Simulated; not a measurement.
# Which axis? Three views of PbS

PbS (space group P4/nmm, No. 129); a = 4.121 Å and c = 11.286 Å. This is the relaxed structure, by LDA.

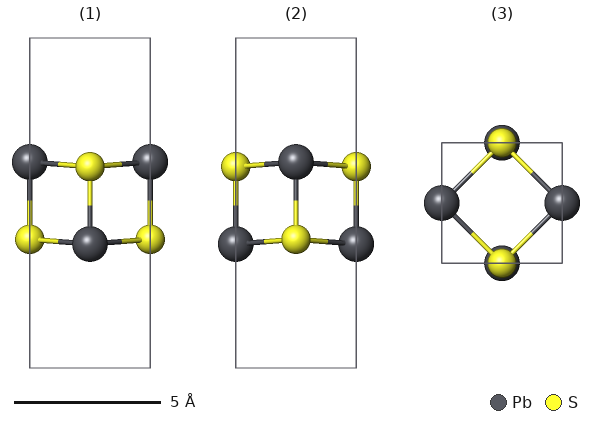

## Read from the plot

1. Which panel looks down c?

## Answers

1. Panel (3). Down c the outline of a tetragonal cell is a square, 4.12 Å on a side. The other two show rectangles of 4.12 by 11.29 Å.

Atoms that lie behind one another merge in such a view: the 8 balls drawn show at 6 places down a, 6 places down b and 4 places down c.

PbS normally takes another structure (Fm3̄m).

Cost of the run (cell relaxation, LDA, PbS, 4 atoms, k-mesh 4×6×6, cutoff 420 eV): 50 s of wall time on 2 threads of Intel Xeon Platinum 8488C (Sapphire Rapids), shared host.
